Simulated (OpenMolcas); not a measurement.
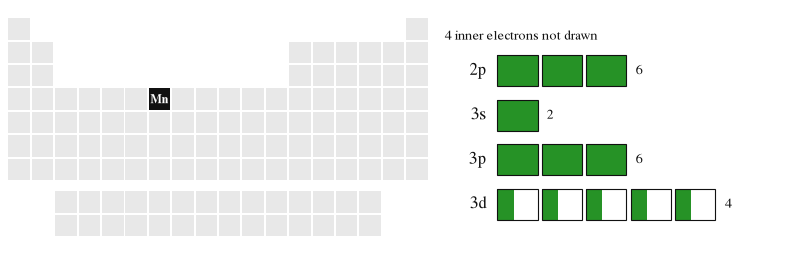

*Left, the place of manganese in the periodic table; right, the outer shells of the leading configuration of the lowest level: a box for each of the 2l + 1 orbitals, shaded by the share of the shell that is filled, with the electron count at the right.*

**Multiconfigurational calculation for Mn³⁺**

System: Mn³⁺, among 6 point charges of −1.1 e at 2.07 Å, octahedron (Oh), whose field is part of the energies.
Method: state-averaged SS-CASPT2, IPEA shift 0.25, imaginary shift 0.1 hartree, closed shells 3s 3p correlated, active space 4 electrons in the shell 3d, basis ANO-RCC-VDZP, DKH2 scalar Hamiltonian, spin-orbit coupling by RASSI with atomic mean-field integrals (OpenMolcas).

Summary:

- outcome: converged; degenerate states are split by up to 396 cm⁻¹
- energy of the lowest spin-free term: −1160.72943 hartree
- energy of the lowest spin-orbit level: −1160.73015 hartree
- CASPT2 correlation energy: −0.2596 hartree
- largest spread among components of a term: 396.0 cm⁻¹
- lowest reference weight: 0.946
- hardware: 1 thread of AMD EPYC (Zen 5), 10 GiB of memory available, shared host
- wall time: 3.9 s

Notes:

The components of ³T2, which symmetry makes degenerate, are split by 396 cm⁻¹ in CASPT2, and those of 17 more by over 50 cm⁻¹. This is an artefact; the levels of such states rest on averages and are uncertain by about as much. To bear in mind: orbital doublet at a regular site, Jahn-Teller distortion not allowed for; point charges lack covalency, field too small at true ligand charges; small active space favours high spin, ground spin may be wrong.

The input:
```
&GATEWAY
Coord
1

Mn 0.0 0.0 0.0
Basis=ANO-RCC-VDZP
Group=XYZ
NoMove
AngMom=0.0 0.0 0.0
AMFI
XField
3 Angstrom 0
2.070000 0.000000 0.000000 -1.100000
0.000000 2.070000 0.000000 -1.100000
0.000000 0.000000 2.070000 -1.100000
&SEWARD
&RASSCF
FileOrb=start.orb
Symmetry=1
Spin=5
nActEl=4 0 0
Inactive=3 6
Ras2=5 0
CIRoot=5 5 1
SDav=5
CIMx=300
Iter=120 100
PrWF=0.3
OrbListing=Nothing
MaxOrb=0
>>> COPY $Project.JobIph JOB001
&RASSCF
FileOrb=start.orb
Symmetry=1
Spin=3
nActEl=4 0 0
Inactive=3 6
Ras2=5 0
CIRoot=45 45 1
SDav=45
CIMx=300
Iter=120 100
PrWF=0.3
OrbListing=Nothing
MaxOrb=0
>>> COPY $Project.JobIph JOB002
&RASSCF
FileOrb=start.orb
Symmetry=1
Spin=1
nActEl=4 0 0
Inactive=3 6
Ras2=5 0
CIRoot=50 50 1
SDav=50
CIMx=300
Iter=120 100
PrWF=0.3
OrbListing=Nothing
MaxOrb=0
>>> COPY $Project.JobIph JOB003
&RASSI
NrOfJobIphs=3 5 45 50
1 2 3 4 5
1 2 3 4 5 6 7 8 9 10 11 12 13 14 15 16 17 18 19 20 21 22 23 24 25 26 27
28 29 30 31 32 33 34 35 36 37 38 39 40 41 42 43 44 45
1 2 3 4 5 6 7 8 9 10 11 12 13 14 15 16 17 18 19 20 21 22 23 24 25 26 27
28 29 30 31 32 33 34 35 36 37 38 39 40 41 42 43 44 45 46 47 48 49 50
IphNames
JOB001
JOB002
JOB003
EJob
SpinOrbit
DIPRint=1.0
SOCoupling=1000.0
Subsets=2
Property=9
'ANGMOM' 1 'ANGMOM' 2 'ANGMOM' 3 'MLTPL  1' 1 'MLTPL  1' 2 'MLTPL  1' 3
'AMFI' 1 'AMFI' 2 'AMFI' 3
SOProperty=3
'ANGMOM' 1 'ANGMOM' 2 'ANGMOM' 3
>>> COPY JOB001 $Project.JobIph
&CASPT2
Multistate=5 1 2 3 4 5
NoMult
Frozen=2 3
IPEA=0.25
Imaginary=0.1
MaxIter=60
WThr=0.0 0.3 0.05
PrWF=0.5
NoMix
>>> COPY JOB002 $Project.JobIph
&CASPT2
Multistate=45 1 2 3 4 5 6 7 8 9 10 11 12 13 14 15 16 17 18 19 20 21 22
23 24 25 26 27 28 29 30 31 32 33 34 35 36 37 38 39 40 41 42 43 44 45
NoMult
Frozen=2 3
IPEA=0.25
Imaginary=0.1
MaxIter=60
WThr=0.0 0.3 0.05
PrWF=0.5
NoMix
>>> COPY JOB003 $Project.JobIph
&CASPT2
Multistate=50 1 2 3 4 5 6 7 8 9 10 11 12 13 14 15 16 17 18 19 20 21 22
23 24 25 26 27 28 29 30 31 32 33 34 35 36 37 38 39 40 41 42 43 44 45 46
47 48 49 50
NoMult
Frozen=2 3
IPEA=0.25
Imaginary=0.1
MaxIter=60
WThr=0.0 0.3 0.05
PrWF=0.5
NoMix
```

The file start.orb holds starting orbitals from an earlier step. A driver script formed the levels outside the program, from RASSI's spin-orbit matrix and the CASPT2 energies (for multi-state variants, the effective Hamiltonian), averaged over the components of each term or state. The log and the time are those of the CASPT2 step.

Run as:
```bash
OMP_NUM_THREADS=1 MOLCAS_MEM=1689 MOLCAS_PROJECT=a pymolcas a.inp > a.log  # once for each step of the input, in one work folder
```

The program's output (extracts):
```
--- CASPT2 ---
Orbital specifications:
      -----------------------

      Symmetry species                           1   2
                                                ag  au
      Frozen orbitals                            2   3
      Inactive orbitals                          1   3
      Active orbitals                            5   0
      Secondary orbitals                         7  13
      Deleted orbitals                           0   0
      Number of basis functions                 15  19
Type of calculation                        SS-CASPT2
      Fock operator                              state-specific
      IPEA shift                                 0.25
      Real shift                                 0.00
      Imaginary shift                            0.10
      The input orbitals will be transformed to quasi-canonical
Reference energy:       -1160.4698092107
      E2 (Non-variational):      -0.2595584696
      Shift correction:          -0.0000720715
      E2 (Variational):          -0.2596305411
      Total energy:           -1160.7294397518
      Residual norm:              0.0000007676
      Reference weight:           0.96129
      Contributions to the CASPT2 correlation energy
      Active & Virtual Only:         -0.0318657714
      One Inactive Excited:          -0.1267104559
      Two Inactive Excited:          -0.1009822424
Reference energy:       -1160.4698092107
      E2 (Non-variational):      -0.2595353661
      Shift correction:          -0.0000720364
      E2 (Variational):          -0.2596074025
      Total energy:           -1160.7294166132
      Residual norm:              0.0000007511
      Reference weight:           0.96130
      Contributions to the CASPT2 correlation energy
      Active & Virtual Only:         -0.0318658886
      One Inactive Excited:          -0.1266865875
      Two Inactive Excited:          -0.1009828899
::    CASPT2 Root  1     Total energy:  -1160.72943975
::    CASPT2 Root  2     Total energy:  -1160.72941661
::    CASPT2 Root  3     Total energy:  -1160.72089625
::    CASPT2 Root  4     Total energy:  -1160.72089294
::    CASPT2 Root  5     Total energy:  -1160.72089625
--- CASPT2 ---
Orbital specifications:
      -----------------------

      Symmetry species                           1   2
                                                ag  au
      Frozen orbitals                            2   3
      Inactive orbitals                          1   3
      Active orbitals                            5   0
      Secondary orbitals                         7  13
      Deleted orbitals                           0   0
      Number of basis functions                 15  19
Type of calculation                        SS-CASPT2
      Fock operator                              state-specific
      IPEA shift                                 0.25
      Real shift                                 0.00
      Imaginary shift                            0.10
      The input orbitals will be transformed to quasi-canonical
Reference energy:       -1160.3653406398
      E2 (Non-variational):      -0.2631489184
      Shift correction:          -0.0000806973
      E2 (Variational):          -0.2632296157
      Total energy:           -1160.6285702555
      Residual norm:              0.0000003667
      Reference weight:           0.95997
      Contributions to the CASPT2 correlation energy
      Active & Virtual Only:         -0.0323130304
      One Inactive Excited:          -0.1337823840
      Two Inactive Excited:          -0.0970535040
Reference energy:       -1160.3653406398
      E2 (Non-variational):      -0.2631986016
      Shift correction:          -0.0000812728
      E2 (Variational):          -0.2632798743
      Total energy:           -1160.6286205141
      Residual norm:              0.0000003766
      Reference weight:           0.95992
      Contributions to the CASPT2 correlation energy
      Active & Virtual Only:         -0.0323522685
      One Inactive Excited:          -0.1337954455
      Two Inactive Excited:          -0.0970508876
::    CASPT2 Root  1     Total energy:  -1160.62857026
::    CASPT2 Root  2     Total energy:  -1160.62862051
::    CASPT2 Root  3     Total energy:  -1160.62861732
::    CASPT2 Root  4     Total energy:  -1160.62661144
::    CASPT2 Root  5     Total energy:  -1160.62639484
::    CASPT2 Root  6     Total energy:  -1160.62326860
::    CASPT2 Root  7     Total energy:  -1160.62338620
::    CASPT2 Root  8     Total energy:  -1160.62350682
::    CASPT2 Root  9     Total energy:  -1160.62455618
::    CASPT2 Root 10     Total energy:  -1160.62455616
::    CASPT2 Root 11     Total energy:  -1160.62452441
::    CASPT2 Root 12     Total energy:  -1160.62114236
::    CASPT2 Root 13     Total energy:  -1160.62132330
::    CASPT2 Root 14     Total energy:  -1160.62141023
::    CASPT2 Root 15     Total energy:  -1160.62057889
::    CASPT2 Root 16     Total energy:  -1160.61595807
::    CASPT2 Root 17     Total energy:  -1160.61595686
::    CASPT2 Root 18     Total energy:  -1160.61563678
::    CASPT2 Root 19     Total energy:  -1160.60506062
::    CASPT2 Root 20     Total energy:  -1160.60408045
::    CASPT2 Root 21     Total energy:  -1160.60508607
::    CASPT2 Root 22     Total energy:  -1160.60891419
::    CASPT2 Root 23     Total energy:  -1160.60386367
::    CASPT2 Root 24     Total energy:  -1160.60380050
::    CASPT2 Root 25     Total energy:  -1160.60386629
::    CASPT2 Root 26     Total energy:  -1160.60347287
::    CASPT2 Root 27     Total energy:  -1160.60372418
::    CASPT2 Root 28     Total energy:  -1160.59610229
::    CASPT2 Root 29     Total energy:  -1160.59609619
::    CASPT2 Root 30     Total energy:  -1160.59613374
--- CASPT2 ---
Orbital specifications:
      -----------------------

      Symmetry species                           1   2
                                                ag  au
      Frozen orbitals                            2   3
      Inactive orbitals                          1   3
      Active orbitals                            5   0
      Secondary orbitals                         7  13
      Deleted orbitals                           0   0
      Number of basis functions                 15  19
Type of calculation                        SS-CASPT2
      Fock operator                              state-specific
      IPEA shift                                 0.25
      Real shift                                 0.00
      Imaginary shift                            0.10
      The input orbitals will be transformed to quasi-canonical
Reference energy:       -1160.3129052974
      E2 (Non-variational):      -0.2659480126
      Shift correction:          -0.0000840976
      E2 (Variational):          -0.2660321102
      Total energy:           -1160.5789374076
      Residual norm:              0.0000002472
      Reference weight:           0.95908
      Contributions to the CASPT2 correlation energy
      Active & Virtual Only:         -0.0316554159
      One Inactive Excited:          -0.1403249425
      Two Inactive Excited:          -0.0939676542
Reference energy:       -1160.3129052974
      E2 (Non-variational):      -0.2655817889
      Shift correction:          -0.0000835234
      E2 (Variational):          -0.2656653123
      Total energy:           -1160.5785706096
      Residual norm:              0.0000002586
      Reference weight:           0.95922
      Contributions to the CASPT2 correlation energy
      Active & Virtual Only:         -0.0315450468
      One Inactive Excited:          -0.1401567358
      Two Inactive Excited:          -0.0938800062
::    CASPT2 Root  1     Total energy:  -1160.57893741
::    CASPT2 Root  2     Total energy:  -1160.57857061
::    CASPT2 Root  3     Total energy:  -1160.57779936
::    CASPT2 Root  4     Total energy:  -1160.57836958
::    CASPT2 Root  5     Total energy:  -1160.57814211
::    CASPT2 Root  6     Total energy:  -1160.57624946
::    CASPT2 Root  7     Total energy:  -1160.57904816
::    CASPT2 Root  8     Total energy:  -1160.57924539
::    CASPT2 Root  9     Total energy:  -1160.57904157
::    CASPT2 Root 10     Total energy:  -1160.57681461
::    CASPT2 Root 11     Total energy:  -1160.57514654
::    CASPT2 Root 12     Total energy:  -1160.57521858
::    CASPT2 Root 13     Total energy:  -1160.57550157
::    CASPT2 Root 14     Total energy:  -1160.57112863
::    CASPT2 Root 15     Total energy:  -1160.57087539
::    CASPT2 Root 16     Total energy:  -1160.57112183
::    CASPT2 Root 17     Total energy:  -1160.57184731
::    CASPT2 Root 18     Total energy:  -1160.57168035
::    CASPT2 Root 19     Total energy:  -1160.56092086
::    CASPT2 Root 20     Total energy:  -1160.56062996
::    CASPT2 Root 21     Total energy:  -1160.56133299
::    CASPT2 Root 22     Total energy:  -1160.56000472
::    CASPT2 Root 23     Total energy:  -1160.55816180
::    CASPT2 Root 24     Total energy:  -1160.54148234
::    CASPT2 Root 25     Total energy:  -1160.54090134
::    CASPT2 Root 26     Total energy:  -1160.52971332
::    CASPT2 Root 27     Total energy:  -1160.52992741
::    CASPT2 Root 28     Total energy:  -1160.52991231
::    CASPT2 Root 29     Total energy:  -1160.50886042
::    CASPT2 Root 30     Total energy:  -1160.50884578
```

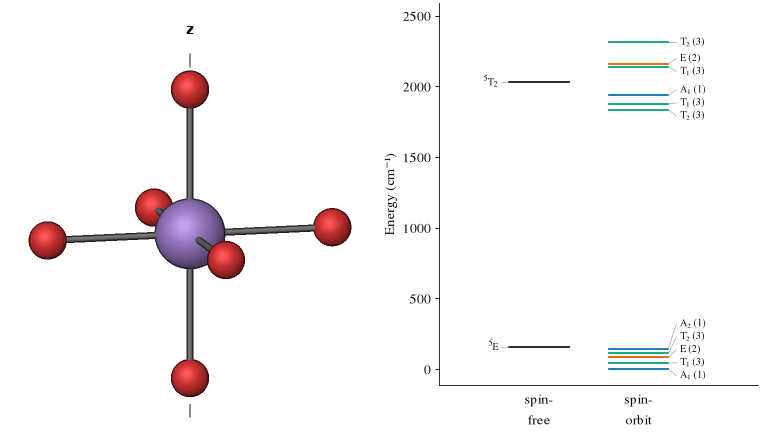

*Mn³⁺ (3d⁴) among 6 point charges of −1.1 e at 2.07 Å, arranged as: octahedron (Oh), with its levels. Labels give the representation in O, Td, D4 or D3 as the site allows (double group for half-integer spin) where it could be assigned and, in brackets, the degeneracy; spin-free states, where drawn, share the zero of the spin-orbit levels.*

The ground level is A₁, non-degenerate, 100 % from states of spin multiplicity 5. The next level lies at 40 cm⁻¹ (T₁). The lowest spin-free state is ⁵E, from the free-ion D term; of the same spin there follows at 1,870 cm⁻¹ (⁵T₂) above it.
